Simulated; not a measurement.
# Y2Al3N5: from a guess to a relaxed structure, part 3 of 3

The task: take a trial cell of Y2Al3N5 to zero force and stress.

DFT PBE, scalar-relativistic, plane waves, PAW. Earlier steps stand in the parts before.

### Step 5. Final relaxation

The end of the coarse run is made exact in the group found at a tolerance of 0.06 Å and reduced to its primitive cell.

The input, input.yaml:

```yaml
crystal:
  lattice:
    - [-1.624163645, 1.624163645, 10.953547818]
    - [1.624163645, -1.624163645, 10.953547818]
    - [1.624163645, 1.624163645, -10.953547818]
  atoms:
    - { symbol: "Y", position: [0.8951966496, 0.8951966496, 0.0] }
    - { symbol: "Y", position: [0.1048033504, 0.1048033504, 0.0] }
    - { symbol: Al, position: [0.5, 0.5, 0.0] }
    - { symbol: Al, position: [0.7045976369, 0.7045976369, 0.0] }
    - { symbol: Al, position: [0.2954023631, 0.2954023631, 0.0] }
    - { symbol: "N", position: [0.0, 0.0, 0.0] }
    - { symbol: "N", position: [0.6037647342, 0.6037647342, 0.0] }
    - { symbol: "N", position: [0.2087199223, 0.2087199223, 0.0] }
    - { symbol: "N", position: [0.7912800777, 0.7912800777, 0.0] }
    - { symbol: "N", position: [0.3962352658, 0.3962352658, 0.0] }
basis:
  ecutwfc: 420
kpoints:
  mp_grid: { grid: [12, 12, 12] }
hamiltonian:
  xc: pbe
scf:
  occupations: { method: gaussian, width: 0.02 }
output:
  forces: true
  stress: true
  eigenvalues: true
  write_density: true
  write_potential: true
  elf: true
  volumetric_format: npy
relax:
  adjacent_minimum: "off"
  f_tol: 0.01
  max_steps: 80
  cell: { stress_tol: 0.05 }
```

Run with:

```
$ dft run input.yaml --threads 1 --pin off --max-ram 2560MiB --backend cpu --events-out ev --progress --plain --runs-dir out
```

Log:

```text
Warning: RAYON_NUM_THREADS=1 ignored (pool sized by the plan → 1); use --threads N
basis.fft_grid_basis auto: the FFT boxes are laid along the combinations [[1, -1, 0], [0, 1, 0], [1, 0, 1]] of the cell's own vectors, 4.594, 11.192 and 3.248 Å long. The dense box has 32×75×24 points. Along the cell's own vectors, as sized, it would have 75×75×75, 7.32 times as many. Of the 16 symmetry operations that the crystal satisfies within crystal.symmetry.tolerance (time reversal apart; of a slab, those that keep its plane) the dense box along the cell's own vectors carries 16, and the one as laid loses 14 of those. basis.fft_grid_basis: typed keeps the cell's own vectors: state it where this run's energies or levels are differenced outside the engine with another run's, or held beside a run that keeps those vectors. Those combinations have planes normal to reciprocal vector 3, as the cell's own vectors have. Each planar average written beside output.write_density, output.write_potential has a row for each plane of the box: 24. The volumetric files lie along those combinations, not along the cell's own vectors: a cube or XSF file states them, and fields.json those of NumPy files.
Engine: dft, x86_64-unknown-linux-gnu
Pseudopotentials: kind: paw
Pseudopotential: Y, paw, valence charge 11, recommended cutoff 420 eV (normal), Y.paw
Pseudopotential: Al, paw, valence charge 3, recommended cutoff 420 eV (normal), Al.paw
Pseudopotential: N, paw, valence charge 5, recommended cutoff 420 eV (normal), N.paw
Functional definition: PBE
  parameter kappa = 0.804
  parameter beta = 0.06672455060314922
  exchange = pbe_x(kappa = kappa, mu = beta*pi^2/3)
  correlation = pbe_c(beta = beta)
Crystal: 10 atoms, lattice volume = 115.578 Å³
Basis set: ecut = 420 eV, 2289 PW (Γ), FFT grids on a1−a2, a2, a1+a3, exchange–correlation on 64×150×48 points (8 copies of the dense FFT grid, shifted against one another)
Bands: 38, of which v1, the nominal top of the filled ones, is band 28 counted from 1 (27 counted from 0)
Symmetry: 16 space group operations
Space group: I4/mmm (ITA 139), of the structure as read, at distance tolerance 4.9e-5 Å
k-points: 163 of 1728
Non-local potential: Y, projectors of the file, l = 0: 3, l = 1: 2, l = 2: 2, l = 3: 1
Non-local potential: Al, projectors of the file, l = 0: 2, l = 1: 2, l = 2: 1
Non-local potential: N, projectors of the file, l = 0: 2, l = 1: 2, l = 2: 1
PAW form: soft (Blöchl's): semilocal exchange-correlation on the pseudo side does not see the compensation charge
PAW one-centre angular grid: Y, 590 points (default); XC on 64 Gauss nodes
PAW one-centre angular grid: Al, 110 points (default); XC on 64 Gauss nodes
PAW one-centre angular grid: N, 110 points (default); XC on 64 Gauss nodes
Initial density: superposition of atomic densities (neutral atoms: chi_scale 0, normalization atom), corrected by the library's trained network
Initial wavefunctions: pseudopotential atomic-orbital guess
Functional: x = pbe(κ = 0.804, μ = 0.2195149727645171), c = pbe(β = 0.06672455060314922)
SCF iter   1: F=—  HF=-11240.003329 eV  |F-HF|=—  |Δ(HF+E_count)|=         —  Δρ=2.58e-3  dr2=1.55e-2  ethr=1.77e-3  ⟨swp⟩=7.4  Hψ=28503  notcnv=0  defer=10
preconditioner: auto → Resta (q_TF=auto, 2.418 Å⁻¹)  ε∞=4.2  [insulator: Δε(μ)=0.985 eV  Ē_g=13.918 eV  σ=0.020 eV  W_gap=1.00  n_scr=32 (ndim 8)  ℏωp=24.9 eV  f_vac=0.000  D(μ)=0.00/eV (n_scr^D=0)  ε∞_Penn≈4.2]
SCF iter   2: F=—  HF=-11240.000297 eV  |F-HF|=—  |Δ(HF+E_count)|=   3.03e-3  Δρ=1.26e-3  dr2=4.31e-3  ethr=2.76e-5  ⟨swp⟩=2.0  Hψ=8870  notcnv=0  defer=549
SCF iter   3: F=—  HF=-11239.999486 eV  |F-HF|=—  |Δ(HF+E_count)|=   8.12e-4  Δρ=2.72e-4  dr2=1.07e-4  ethr=7.71e-6  ⟨swp⟩=2.0  Hψ=8629  notcnv=0  defer=549
SCF iter   4: F=—  HF=-11239.999460 eV  |F-HF|=—  |Δ(HF+E_count)|=   2.58e-5  Δρ=7.27e-5  dr2=5.45e-6  ethr=1.90e-7  ⟨swp⟩=2.1  Hψ=8119  notcnv=0  defer=549
SCF iter   5: F=—  HF=-11239.999952 eV  |F-HF|=—  |Δ(HF+E_count)|=   4.92e-4  Δρ=1.36e-5  dr2=1.22e-7  ethr=9.73e-9  ⟨swp⟩=2.0  Hψ=9972  notcnv=0  defer=549
SCF iter   6: F=-11239.999952 eV  HF=-11239.999952 eV  |F-HF|=2.08e-9  |Δ(HF+E_count)|=   3.17e-8  Δρ=3.33e-6  dr2=9.27e-9  ethr=1.79e-10  ⟨swp⟩=14.2  Hψ=39560  notcnv=0
the search or the solves at the SCF's close seem to have found levels that the self-consistency loop had missed (the run counts 2). By its estimate they hold under 1e-12 electrons; where the run keeps them, the occupations were computed again with them
SCF 1 converged in 6 iterations: F = -11239.999952 eV  dr2 = 9.27e-9
relax step   1: F+E_penalty+E_count = -11239.99995177 eV  Δ(F+E_penalty+E_count) = +0.000e0 eV  max|allowed force component| = 1.556e-3 eV/Å  Δτ_max = 0.0000 Å  P = -0.014 GPa  Ω = 115.578 Å³  (6 SCF iters, dr2 threshold 1.00e-7 eV, accepted)
Initial density: handed on by an earlier stage of this run
Initial wavefunctions: pseudopotential atomic-orbital guess (no wavefunctions were taken with the density)
iter 1 solved again at ethr=2.87e-8 eV; its pass at ethr=3.10e-3 eV (dr2=1.61e-5 eV) is discarded
SCF iter   1: F=—  HF=-11239.999457 eV  |F-HF|=—  |Δ(HF+E_count)|=         —  Δρ=8.63e-6  dr2=5.20e-8  ethr=2.87e-8  ⟨swp⟩=3.7  Hψ=47146  notcnv=0
preconditioner: auto → Resta (q_TF=auto, 2.418 Å⁻¹)  ε∞=4.2  [insulator: Δε(μ)=0.991 eV  Ē_g=13.905 eV  σ=0.020 eV  W_gap=1.00  n_scr=32 (ndim 8)  ℏωp=24.9 eV  f_vac=0.000  D(μ)=0.00/eV (n_scr^D=0)  ε∞_Penn≈4.2]
SCF iter   2: F=—  HF=-11239.999952 eV  |F-HF|=—  |Δ(HF+E_count)|=   4.94e-4  Δρ=5.09e-6  dr2=1.53e-8  ethr=9.28e-11  ⟨swp⟩=3.0  Hψ=14544  notcnv=0
SCF iter   3: F=—  HF=-11239.999952 eV  |F-HF|=—  |Δ(HF+E_count)|=   3.75e-9  Δρ=3.59e-6  dr2=7.31e-9  ethr=2.74e-11  ⟨swp⟩=1.0  Hψ=6188  notcnv=0
SCF iter   4: F=—  HF=-11239.999952 eV  |F-HF|=—  |Δ(HF+E_count)|=   2.36e-9  Δρ=2.43e-6  dr2=3.39e-9  ethr=1.31e-11  ⟨swp⟩=2.0  Hψ=10072  notcnv=0
SCF iter   5: F=—  HF=-11239.999952 eV  |F-HF|=—  |Δ(HF+E_count)|=   1.29e-9  Δρ=1.35e-6  dr2=1.04e-9  ethr=6.06e-12  ⟨swp⟩=1.0  Hψ=6188  notcnv=0
SCF iter   6: F=—  HF=-11239.999952 eV  |F-HF|=—  |Δ(HF+E_count)|=  4.95e-10  Δρ=5.33e-7  dr2=1.64e-10  ethr=1.85e-12  ⟨swp⟩=2.0  Hψ=9999  notcnv=0
SCF iter   7: F=-11239.999952 eV  HF=-11239.999952 eV  |F-HF|=3.64e-12  |Δ(HF+E_count)|=  8.00e-11  Δρ=2.13e-7  dr2=2.63e-11  ethr=1.00e-12  ⟨swp⟩=5.5  Hψ=25118  notcnv=0
the search or the solves at the SCF's close seem to have found levels that the self-consistency loop had missed (the run counts 1). By its estimate they hold under 1e-12 electrons; where the run keeps them, the occupations were computed again with them
SCF 2 converged in 7 iterations: F = -11239.999952 eV  dr2 = 2.63e-11
relax step   2: F+E_penalty+E_count = -11239.99995177 eV  Δ(F+E_penalty+E_count) = -2.909e-9 eV  max|allowed force component| = 1.571e-3 eV/Å  Δτ_max = 0.0000 Å  P = -0.014 GPa  Ω = 115.578 Å³  stress off target by 2.54e-2 GPa  SCF on the basis re-selected at this cell (its energy is not comparable with the rows above)  (7 SCF iters)
basis re-selected at this cell: Δ(F+E_penalty+E_count) = -2.909e-9 eV, ΔP = -0.000 GPa vs the last step (what re-selecting the basis moved, of the pressure what is left beyond the Pulay correction that the steps carried, after the strain that the cell walked since its last selection, with what the two solves' SCF thresholds leave and, on support functions, any second-order correction that the steps lacked; it is no measure of the basis error at this ecutwfc). This SCF's stress stands 2.54e-2 GPa from its target on what of the cell is left free (relax.cell.stress_tol is 5.00e-2 GPa) and its largest allowed force component is 1.57e-3 eV/Å (relax.f_tol is 1.00e-2 eV/Å): within both
SCF converged after 7 iterations
Free energy (F): -11239.999952 eV
Harris-Foulkes:  -11239.999952 eV  (|F-HF|=3.64e-12)
Internal energy: -11239.999952 eV  (E = F + TS)
E sigma→0 (E₀):  -11239.999952 eV
Fermi energy:    11.324922 eV
--- Per-component energies (eV) ---
  E_band       = -13.307500
  E_kinetic    = 1349.828631
  E_local      = -2113.868704  (includes V_loc(G=0)·N_el)
  E_nonlocal   = 351.865135
  E_hartree    = 745.045408
  E_xc         = -776.271151
  E_vxc        = -880.644100  (∫ρ·V_xc dr)
  E_paw        = -7686.630018  (= ΣΔE_a)
  E_vpaw       = -210.579803  (= ΣTr[D̂ρ^β])
  E_aug_tail   = 0.000480  (compensation charges beyond the density's cutoff)
  E_ewald      = -3109.969733
  E_smearing   = -0.000000  (= −TS)
  E_closure    = 0.000000  (closes the sum)
  Σ components = -11239.999952   (vs F -11239.999952, Δ=0.00e0)
--- Forces (eV/Å), atoms counted from 1 ---
  atom   1  Y      0.00000000     0.00000000     0.00053256
  atom   2  Y     -0.00000000     0.00000000    -0.00053256
  atom   3  Al     0.00000000     0.00000000     0.00000000
  atom   4  Al     0.00000000     0.00000000     0.00013214
  atom   5  Al    -0.00000000    -0.00000000    -0.00013214
  atom   6  N     -0.00000000    -0.00000000    -0.00000000
  atom   7  N      0.00000000     0.00000000    -0.00017246
  atom   8  N      0.00000000    -0.00000000     0.00157133
  atom   9  N     -0.00000000     0.00000000    -0.00157133
  atom  10  N     -0.00000000     0.00000000     0.00017246
  max |Σ_I F_I| component: 1.03e-18 eV/Å
--- Stress (GPa, compression-positive) ---
       -0.025423      -0.000000       0.000000
       -0.000000      -0.025423      -0.000000
        0.000000      -0.000000       0.008348
  P = ⅓ Tr σ = -0.0142 GPa (-0.142 kbar)
--- Band table (eV; the first three rows and the last of 163) ---
  k-point 0: bands = ["-29.2699", "-29.2686", "-9.8841", "-9.7307", "-9.1369", "-9.1369", "-9.1342", "-9.1342", "-4.3448", "-3.0165", "-2.7531", "-2.1374", "-1.7715", "6.3079", "6.4293", "7.4699", "7.5190", "8.2307", "8.2307", "8.9067", "8.9067", "9.9349", "9.9349", "10.2721", "10.5712", "10.5712", "10.8292", "10.8292", "11.8486", "11.9256", "11.9732", "14.5802", "14.6067", "16.2262", "16.2262", "16.5743", "17.3268", "17.3268"]
  k-point 1: bands = ["-29.2577", "-29.2564", "-9.8605", "-9.7116", "-9.2608", "-9.2564", "-9.1923", "-9.1895", "-4.2101", "-2.8619", "-2.5306", "-1.9854", "-1.7293", "6.1078", "6.1628", "7.1891", "7.3378", "7.8924", "8.5783", "8.6980", "8.8535", "9.6315", "9.7902", "9.8035", "9.8774", "10.2081", "10.2325", "10.6078", "12.6416", "12.7435", "12.7762", "14.7056", "14.7970", "15.8218", "16.5822", "16.8308", "17.1341", "17.5553"]
  k-point 2: bands = ["-29.2244", "-29.2233", "-9.7979", "-9.6608", "-9.5285", "-9.5214", "-9.3414", "-9.3381", "-3.8443", "-2.5117", "-2.1137", "-1.6407", "-1.5999", "5.6078", "5.6711", "6.9341", "7.1439", "7.3161", "7.8744", "8.2192", "8.4453", "8.4503", "9.0662", "9.2786", "9.8787", "9.9068", "10.1903", "10.3507", "13.9886", "14.2043", "14.2777", "14.9924", "15.1177", "15.6255", "16.3169", "17.0779", "17.7418", "18.3870"]
  k-point 162: bands = ["-29.2699", "-29.2687", "-9.8706", "-9.7459", "-9.1369", "-9.1369", "-9.1341", "-9.1341", "-4.2431", "-3.3647", "-2.5125", "-2.1413", "-1.7457", "6.3092", "6.4973", "6.7269", "8.2194", "8.2194", "8.6186", "8.9282", "8.9282", "9.5757", "9.9357", "9.9357", "10.6805", "10.6805", "10.6936", "10.6936", "11.8204", "12.0067", "12.5649", "13.6396", "15.2157", "16.3618", "16.4651", "16.4651", "17.0700", "17.0700"]
--- Relaxed structure (1 steps of the walk, 1 accepted, 1 SCFs on fresh bases) ---
  F+E_penalty+E_count = -11239.99995177 eV   max|allowed force component| = 1.571e-3 eV/Å   (the final SCF, on the basis selected at the relaxed cell)
  cell:  # Å, volume = 115.5778 Å³
    - [-1.624163645, 1.624163645, 10.953547818]
    - [1.624163645, -1.624163645, 10.953547818]
    - [1.624163645, 1.624163645, -10.953547818]
  atoms:
    - { symbol: Y, position: [0.8951966496, 0.8951966496, 0.0] }
    - { symbol: Y, position: [0.10480335040000001, 0.10480335040000001, 0.0] }
    - { symbol: Al, position: [0.5, 0.5, 0.0] }
    - { symbol: Al, position: [0.7045976369, 0.7045976369, 0.0] }
    - { symbol: Al, position: [0.29540236310000006, 0.29540236310000006, 0.0] }
    - { symbol: N, position: [0.0, 0.0, 0.0] }
    - { symbol: N, position: [0.6037647342, 0.6037647342, 0.0] }
    - { symbol: N, position: [0.20871992230000003, 0.20871992230000003, 0.0] }
    - { symbol: N, position: [0.7912800777, 0.7912800777, 0.0] }
    - { symbol: N, position: [0.39623526580000007, 0.39623526580000007, 0.0] }
```

Wall time 3.4 min (1 thread of Intel Xeon at 2.50GHz (Skylake/Cascade Lake), shared host); peak memory 0.8 GiB.

The steps of the relaxation:

| step | energy from step 1 (eV/cell) | largest force component (eV/Å) | pressure (GPa) | volume (Å³) |
| --- | --- | --- | --- | --- |
| 1 | 0.0000 | 0.0016 | -0.01 | 115.58 |
| 2 | 0.0000 | 0.0016 | -0.01 | 115.58 |

Step 1 is the start. Step 2 repeats the geometry before it on a plane-wave basis chosen anew for that cell, so its energy need not be comparable with the rows above.

Lengths and angles in the start's conventional setting:

|  | before | after | change |
| --- | --- | --- | --- |
| a (Å) | 3.248 | 3.248 | 0.0 % |
| b (Å) | 3.248 | 3.248 | 0.0 % |
| c (Å) | 21.907 | 21.907 | 0.0 % |
| volume (Å³/atom) | 11.56 | 11.56 | 0.0 % |
| shortest distance (Å) | 1.899 | 1.899 | 0.0 % |
| space group (0.01 Å) | I4/mmm | I4/mmm | same |

Forces and stress were held to the start's 16 operations: a distortion of lower symmetry was not tested.

The maps below are laid out on this run's own conventional cell (a, b, c = 3.248, 3.248, 21.907 Å).

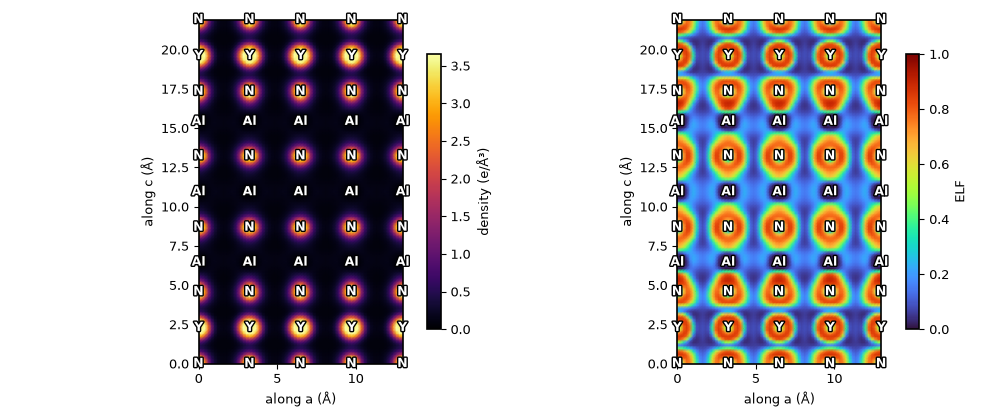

Density (left) and ELF (right) in a lattice plane of the grid's cell (edges 3.25 and 21.91 Å, at 0.000 of the third edge), which holds Y and Al and N. Only atoms in the plane are labelled. Both are smooth fields of the valence electrons: close to the nuclei they are not physical.

The highest ELF values outside the cores: 0.90 on the N–Al line, 0.7 Å from N; 0.87 in the shell around N, 0.6 Å from N; 0.84 beside N, off the lines to its neighbours, 0.7 Å from N.

### Step 6. Results

This closing draws on all 3 parts. Changes of volume or cell count from the first structure of part 1.

```
                                                              quantity                                                                       value
                                symmetry at the end (tolerance 0.02 Å)                                                space group I4/mmm (No. 139)
                                                     conventional cell  a = 3.248 Å, b = 3.248 Å, c = 21.907 Å, α = 90.00°, β = 90.00°, γ = 90.00°
                                                                volume                                                               11.56 Å³/atom
energy over the elements (uncorrected; H, N, O, F and Cl as molecules)                                                               -1.01 eV/atom
                                                       gap on the mesh                                                                     0.99 eV
```

In words: The space group I4/mmm (No. 139) is kept, and the volume per atom shrinks by 20.7 % from the first guess. It lies below the elements, which doesn't yet make it stable: competing phases were not computed in this session. No finished test with a distortion of lower symmetry is shown, so the end may be a saddle point. Other magnetic orders were not searched.
